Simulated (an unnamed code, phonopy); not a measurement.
# Al (Aluminum, Fm-3m): thermal expansion from first principles, part 2 of 4

Aim: the lattice, expansion, heat capacity and bulk modulus of Aluminum as it warms.

Experimental results on record:
- volume expansion coefficient 69 1e-6/K and heat capacity C_P per formula unit 24.2 J/mol/K near room temperature (given in “High-Throughput Prediction of Finite-Temperature Properties using the Quasi-Harmonic Approximation”, 2016, arXiv:1603.06924)

unnamed code; DFT PBEsol, scalar-relativistic, plane waves, PAW.

So far. Step 2 (Probe on a coarse mesh): The start is under -1.9 GPa at this level and looks like a metal on this mesh. Step 4 (Relaxing to small residual forces and stress): The residual pressure is 0.0077 GPa, small enough for phonons.

## Step 5: The quasi-harmonic study, cutoff 487.2 eV, k-mesh 20×20×20

Thermal expansion follows from how the free energy of the vibrations (and of the electrons in a metal) changes with strain, so the program makes strained cells, their phonons and a fit in one run.

File input.yaml:

```yaml
crystal:
  lattice:
    - [0.0, 2.0068996117, 2.0068996117]
    - [2.0068996117, 0.0, 2.0068996117]
    - [2.0068996117, 2.0068996117, 0.0]
  atoms:
    - { symbol: Al, position: [0.0, 0.0, 0.0] }
kpoints:
  mp_grid: { grid: [20, 20, 20] }
hamiltonian:
  xc: pbesol
scf:
  occupations: { method: methfessel_paxton, width: 0.2 }
output:
  eigenvalues: true
phonons:
  method: dfpt
  qmesh: [2, 2, 2]
  temperatures: { t_max: 850.0, t_step: 50 }
  thermal_expansion: {}
```

On the command line:

```
dft run input.yaml --threads 4 --pin off --max-ram 16384MiB --backend cpu --events-out ev --progress --plain --runs-dir out
```

Numbers of over 12 decimals in the logs are rounded to 6 here.

The program printed:

```text
[...]
Crystal: 1 atoms, lattice volume = 16.166 Å³
Basis set: ecut = 487.2 eV, 411 PW (Γ), exchange–correlation on 48×48×48 points (8 copies of the dense FFT grid, shifted against one another)
Bands: 6, of which v1, the nominal top of the filled ones, is band 2 counted from 1 (1 counted from 0)
Symmetry: 48 space group operations
[...]
k-points: 256 of 8000
[...]
SCF iter   1: F=—  HF=-524.548134 eV  |F-HF|=—  |Δ(HF+E_count)|=         —  Δρ=8.08e-4  dr2=5.79e-5  ethr=1.77e-3  ⟨swp⟩=4.6  Hψ=12669  notcnv=0
[...]
SCF iter   6: F=-524.548147 eV  HF=-524.548147 eV  |F-HF|=1.14e-12  |Δ(HF+E_count)|=  1.36e-12  S|Δr|=    0.00e0  Δρ=1.55e-7  dr2=3.53e-12  ethr=1.00e-12  ⟨swp⟩=5.2  Hψ=4981  notcnv=0
SCF 1 converged in 6 iterations: F = -524.548147 eV  dr2 = 3.53e-12
[...]
relax step   1: F+E_penalty+E_count = -524.54814707 eV  Δ(F+E_penalty+E_count) = +0.000e0 eV  max|allowed force component| = 0.000e0 eV/Å  Δτ_max = 0.0000 Å  (6 SCF iters, accepted)
SCF converged after 6 iterations
[...]
Free energy (F): -524.548147 eV
[...]
Internal energy: -524.547808 eV  (E = F + TS)
E sigma→0 (E₀):  -524.548062 eV
Entropy (-TS):   -0.000339 eV (-0.339 meV/atom)
Fermi energy:    8.144370 eV
[...]
--- Stress (GPa, compression-positive) ---
       -0.000879       0.000000       0.000000
       -0.000000      -0.000879      -0.000000
        0.000000      -0.000000      -0.000879
  P = ⅓ Tr σ = -0.0009 GPa (-0.009 kbar)
--- Band table (eV; the first three rows and the last of 256) ---
[...]
── thermal expansion: 3 new cells, 3 in all ──
thermal expansion: relaxation of cell 2
thermal expansion: relaxation of cell 3
── thermal expansion: 2 new cells, 5 in all ──
thermal expansion: relaxation of cell 4
thermal expansion: lower-state search of cell 4
thermal expansion: electrons of cell 4
thermal expansion: phonons of cell 4
WARN: thermal expansion, phonons of cell 4: eigensolver did not converge (k=45): 1 band(s) unlocked after 20 sweeps at ethr=1.00e-12 eV (lowest unlocked band 5, counted from 0; max residual 3.49e-5 eV among the unlocked bands, 3.49e-5 eV over every band)
thermal expansion: relaxation of cell 5
thermal expansion: electrons of cell 1
thermal expansion: electrons of cell 2
thermal expansion: electrons of cell 3
thermal expansion: electrons of cell 5
thermal expansion: phonons of cell 5
[...]
── thermal expansion: 7 new cells, 12 in all ──
thermal expansion: relaxation of cell 6
thermal expansion: relaxation of cell 7
thermal expansion: relaxation of cell 8
thermal expansion: relaxation of cell 9
thermal expansion: relaxation of cell 10
thermal expansion: relaxation of cell 11
thermal expansion: relaxation of cell 12
thermal expansion: electrons of cell 6
thermal expansion: electrons of cell 7
thermal expansion: electrons of cell 8
thermal expansion: electrons of cell 9
thermal expansion: electrons of cell 10
thermal expansion: electrons of cell 11
thermal expansion: electrons of cell 12
thermal expansion: phonons of cell 6
[...]
thermal expansion: phonons of cell 7
[...]
thermal expansion: phonons of cell 8
[...]
thermal expansion: phonons of cell 9
[...]
WARN: thermal expansion: eigensolver_not_converged in the phonons of 6 cells: 4, 5, 6, 7, 8, 9
--- Relaxed structure (1 steps of the walk, 1 accepted, 0 SCFs on fresh bases) ---
  F+E_penalty+E_count = -524.54814707 eV   max|allowed force component| = 0.000e0 eV/Å
  atoms:
    - { symbol: Al, position: [0.0, 0.0, 0.0] }
--- Thermal expansion: 12 cells in 3 rounds, 0 GPa ---
  no lower state was reached at cell 4; its state was not examined: fill_not_monotonic
  without vibrations: a 2.83820, b 2.83820, c 2.83820 Å, V 16.1665 Å³, B 81.06 GPa
  at 0 K: a 2.84752, b 2.84752, c 2.84752 Å, V 16.3263 Å³, B 78.86 GPa
  zero-point expansion: a +0.328, b +0.328, c +0.328, V +0.989 %
      T/K        a/Å        b/Å        c/Å       V/Å³ | expansion of a, b, c, V (1e-6/K)   | that of V in the mean from 25 °C | C_P, C_V (J/mol K of the cell) | B_T, B_S (GPa)
     0.00    2.84752    2.84752    2.84752    16.3263 |    0.00    0.00    0.00    0.00 |   43.02 |     0.000     0.000 |    78.86    78.86
   100.00    2.84887    2.84887    2.84887    16.3495 |   12.43   12.43   12.43   37.28 |   57.65 |    13.196    13.089 |    77.91    78.54
   200.00    2.85372    2.85372    2.85372    16.4331 |   20.09   20.09   20.09   60.28 |   64.88 |    21.466    20.923 |    75.48    77.43
   298.15    2.85981    2.85981    2.85981    16.5384 |   22.98   22.98   22.98   68.95 |       - |    24.254    23.226 |    72.85    76.08
   350.00    2.86329    2.86329    2.86329    16.5990 |   24.00   24.00   24.00   72.01 |   70.66 |    25.115    23.819 |    71.43    75.31
   450.00    2.87042    2.87042    2.87042    16.7232 |   25.66   25.66   25.66   76.97 |   73.59 |    26.344    24.502 |    68.62    73.78
   550.00    2.87801    2.87801    2.87801    16.8563 |   27.19   27.19   27.19   81.57 |   76.32 |    27.345    24.903 |    65.74    72.18
   650.00    2.88607    2.88607    2.88607    16.9984 |   28.77   28.77   28.77   86.32 |   79.04 |    28.289    25.177 |    62.77    70.52
   750.00    2.89464    2.89464    2.89464    17.1501 |   30.51   30.51   30.51   91.52 |   81.85 |    29.261    25.388 |    59.69    68.80
   850.00    2.90376    2.90376    2.90376    17.3128 |   32.47   32.47   32.47   97.41 |   84.84 |    30.314    25.564 |    56.49    66.99
  the static fit leaves 0.001 meV an atom of the energies and, of the stresses, 0.001 GPa of each cell's largest along a strain (root mean squares over the cells), whose Pulay part it has at -0.001 GPa
  vibrations' free energy: its fit leaves 0.0000 meV an atom at the most
  the electrons' free energy at temperature is in it; its fit leaves 0.0013 meV an atom at the most
  free energies summed between the sampled wave vectors
  estimated error of the fitted expansion in any direction: up to 0.040e-6/K, at 650 K (an estimate, not a bound: it was exceeded on models of known expansion)
  by sums over the sampled wave vectors an expansion of the volume parts by up to 13.00e-6/K
  by a static energy of one degree less an expansion of the volume parts by up to 0.43e-6/K
  eigensolver_not_converged in the phonons of 6 cells: 4, 5, 6, 7, 8, 9
```

Run time: 92 s. Hardware: 4 threads of Intel Xeon Platinum 8375C at 2.90GHz (Ice Lake), shared host; peak memory 0.92 GiB.

Numbers from this step:

```yaml
pressure: -8.79e-4 GPa
volume_expansion_coefficient_at_298_k: 68.95 1e-6/K
c_p_at_298_k: 24.25 J/mol-atom/K
entropy_at_298_k: 28.64 J/mol-atom/K
isothermal_bulk_modulus_at_298_k: 72.85 GPa
grueneisen_parameter_at_298_k: 2.154
volume_at_298_k: 16.54 Å³/atom
principal_linear_expansion_coefficients_at_298_k: 22.98, 22.98, 22.98 1e-6/K
```

Strained cells of the study; zero-point energy where phonons were solved; the pressures are stresses at a fixed cutoff and can carry an offset from the finite basis. Expansion cells, by row:

```csv
cell,|a| (Å),|b| (Å),|c| (Å),V (Å³/atom),E - E_lowest (meV/atom),"pressure, compression positive (GPa)",gap (eV),zero-point energy (meV/atom)
1,2.838,2.838,2.838,16.17,0,-0.002,-,-
2,2.861,2.861,2.861,16.56,2.288,-1.832,-,-
3,2.816,2.816,2.816,15.78,2.386,2.049,-,-
4,2.838,2.838,2.838,16.17,0,-0.022,-,39
5,2.853,2.853,2.853,16.41,0.934,-1.191,-,37.81
6,2.872,2.872,2.872,16.75,5.041,-2.659,-,36.21
7,2.889,2.889,2.889,17.05,11.11,-3.818,-,34.85
8,2.906,2.906,2.906,17.36,19.4,-4.879,-,33.51
9,2.923,2.923,2.923,17.67,29.8,-5.851,-,32.19
10,2.81,2.81,2.81,15.69,3.698,2.579,-,-
11,2.824,2.824,2.824,15.93,0.896,1.233,-,-
12,2.947,2.947,2.947,18.1,47.02,-7.029,-,-
```

Quasi-harmonic; a, b, c are the run's own cell vectors. Expansion, by row:

```csv
T (K),a (Å),b (Å),c (Å),alpha (deg),beta (deg),gamma (deg),cell volume (Å³/cell),alpha_a (1e-6/K),alpha_b (1e-6/K),alpha_c (1e-6/K),alpha_V (1e-6/K),C_P (J/mol-atom/K),C_V (J/mol-atom/K),S (J/mol-atom/K),B_T (GPa),B_S (GPa),Grueneisen,extrapolation,fit error (1e-6/K)
0,2.848,2.848,2.848,60,60,60,16.33,0,0,0,0,0,0,0,78.86,78.86,-,0,0
50,2.848,2.848,2.848,60,60,60,16.33,3.93,3.93,3.93,11.8,4.058,4.052,1.438,78.72,78.82,2.253,0,0
100,2.849,2.849,2.849,60,60,60,16.35,12.43,12.43,12.43,37.28,13.2,13.09,7.207,77.91,78.54,2.185,0,0
150,2.851,2.851,2.851,60,60,60,16.39,17.37,17.37,17.37,52.11,18.59,18.28,13.69,76.75,78.04,2.159,0,0.01
200,2.854,2.854,2.854,60,60,60,16.43,20.09,20.09,20.09,60.28,21.47,20.92,19.48,75.48,77.43,2.152,0,0.01
250,2.857,2.857,2.857,60,60,60,16.48,21.8,21.8,21.8,65.4,23.16,22.38,24.46,74.15,76.76,2.151,0,0.02
298.1,2.86,2.86,2.86,60,60,60,16.54,22.98,22.98,22.98,68.95,24.25,23.23,28.64,72.85,76.08,2.154,0,0.02
300,2.86,2.86,2.86,60,60,60,16.54,23.02,23.02,23.02,69.07,24.29,23.25,28.79,72.8,76.05,2.154,0,0.02
350,2.863,2.863,2.863,60,60,60,16.6,24,24,24,72.01,25.11,23.82,32.6,71.43,75.31,2.159,0,0.02
400,2.867,2.867,2.867,60,60,60,16.66,24.86,24.86,24.86,74.58,25.78,24.21,36,70.03,74.55,2.164,0,0.03
450,2.87,2.87,2.87,60,60,60,16.72,25.66,25.66,25.66,76.97,26.34,24.5,39.07,68.62,73.78,2.171,0,0.03
500,2.874,2.874,2.874,60,60,60,16.79,26.42,26.42,26.42,79.27,26.86,24.73,41.87,67.19,72.99,2.178,0,0.03
550,2.878,2.878,2.878,60,60,60,16.86,27.19,27.19,27.19,81.57,27.34,24.9,44.45,65.74,72.18,2.186,0,0.04
600,2.882,2.882,2.882,60,60,60,16.93,27.97,27.97,27.97,83.91,27.82,25.05,46.85,64.26,71.36,2.194,0,0.04
650,2.886,2.886,2.886,60,60,60,17,28.77,28.77,28.77,86.32,28.29,25.18,49.1,62.77,70.52,2.203,0,0.04
700,2.89,2.89,2.89,60,60,60,17.07,29.62,29.62,29.62,88.85,28.77,25.29,51.21,61.24,69.67,2.212,0,0.04
750,2.895,2.895,2.895,60,60,60,17.15,30.51,30.51,30.51,91.52,29.26,25.39,53.21,59.69,68.8,2.222,0,0.04
800,2.899,2.899,2.899,60,60,60,17.23,31.45,31.45,31.45,94.36,29.77,25.48,55.12,58.11,67.9,2.233,0,0.03
850,2.904,2.904,2.904,60,60,60,17.31,32.47,32.47,32.47,97.41,30.31,25.56,56.94,56.49,66.99,2.244,0,0.03
```

Table of expansion coefficient by temperature; values in 1e-6/K:

```csv
temperature (K),volume,principal 1
0,0,0
50,11.8,3.93
100,37.3,12.4
150,52.1,17.4
200,60.3,20.1
250,65.4,21.8
298,69.0,23.0
300,69.1,23.0
350,72.0,24
400,74.6,24.9
450,77.0,25.7
500,79.3,26.4
550,81.6,27.2
600,83.9,28.0
650,86.3,28.8
700,88.8,29.6
750,91.5,30.5
800,94.4,31.4
850,97.4,32.5
```

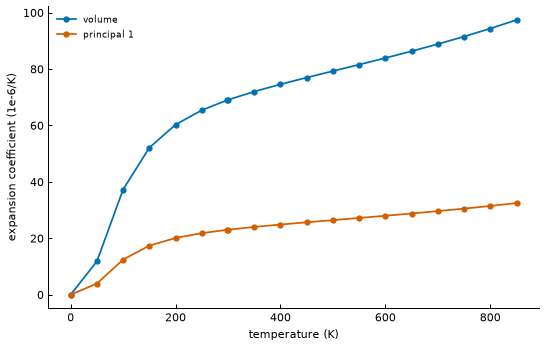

Expansion coefficient, plotted against temperature.

At 298 K the volume expansion is 68.9 × 10⁻⁶/K and B_T is 72.8 GPa. The q-mesh is coarse, so this is a first estimate. The program raised the cutoff to 487.2 eV by itself: with no cutoff typed, the study takes about 1.16 times the default for its relaxations and scales it with the volume for the phonons.

## Step 6: Free-energy fit

This step: DFT PBEsol, scalar-relativistic, plane waves, PAW (phonopy 4.10.0).

Numbers from this step:

- volume expansion coefficient at 300 K: 68.95 1e-6/K
- isothermal bulk modulus at 300 K: 72.78 GPa
- C_P at 300 K: 24.35 J/mol-atom/K
- Grüneisen parameter at 300 K: 2.177

The energy (each curve on its own zero) by volume; values in meV/atom:

```csv
volume (Å³/atom),static,F at 0 K,F at 300 K,F at 850 K
16.170,0,3.41,8.04,21.4
16.414,0.93,3.15,6.29,15.3
16.753,5.04,5.65,6.68,9.47
17.053,11.1,10.4,9.46,6.76
17.357,19.4,17.3,14.4,6.07
17.668,29.8,26.4,21.4,7.27
```

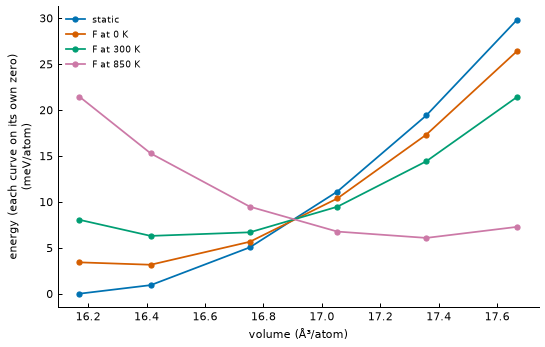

Energy (each curve on its own zero) against volume.

Phonopy-qha, vinet fit of F(V) at each temperature. Qha vinet, by row:

```csv
T (K),fitted volume (Å³/atom),alpha_V (1e-6/K),B_T (GPa),C_P (J/mol-atom/K),Grueneisen
100,16.35,35.44,77.79,12.74,2.089
150,16.39,51.08,76.66,18.5,2.131
200,16.43,59.82,75.41,21.5,2.153
250,16.49,65.18,74.11,23.23,2.166
300,16.54,68.95,72.78,24.35,2.177
350,16.6,71.94,71.41,25.17,2.187
400,16.66,74.53,70.03,25.82,2.198
450,16.72,76.93,68.62,26.38,2.209
500,16.79,79.25,67.19,26.89,2.221
550,16.86,81.57,65.74,27.37,2.233
600,16.93,83.92,64.26,27.84,2.246
650,17,86.35,62.76,28.31,2.26
700,17.07,88.89,61.24,28.79,2.275
750,17.15,91.56,59.69,29.28,2.29
800,17.23,94.39,58.12,29.79,2.305
```

Volume expansion coefficient against temperature; values in 1e-6/K:

```csv
temperature (K),"phonopy-qha, Vinet",unnamed code's own study
100,35.4,37.3
150,51.1,52.1
200,59.8,60.3
250,65.2,65.4
300,69.0,69.1
350,71.9,72.0
400,74.5,74.6
450,76.9,77.0
500,79.2,79.3
550,81.6,81.6
600,83.9,83.9
650,86.3,86.3
700,88.9,88.8
750,91.6,91.5
800,94.4,94.4
```

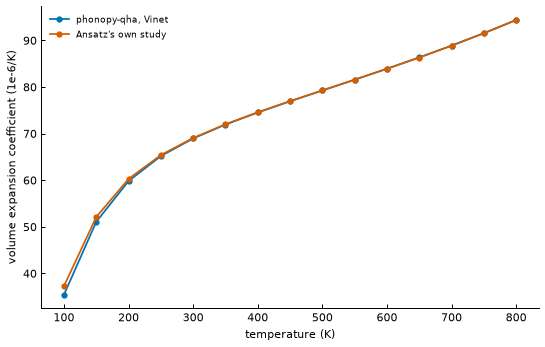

Volume expansion coefficient, plotted against temperature.

The fit gives a volume expansion of 69.0 × 10⁻⁶/K at 300 K, against 68.9 at 298 K from the study itself, whose static fit uses more cells.

(Part 2 of 4 ends here.)

[Logs are printed without paths, hosts, clocks, repeated set-up lines and the standing remarks that a program may print on its own settings, such as how far it seeks lower states.]

[Hosts, paths, dates, database ids (printed as entryN), source tags and the programs' standing remarks are cut or masked in the printed files.]

[A step with changed settings may run another functional than the one named; its input shows which.]
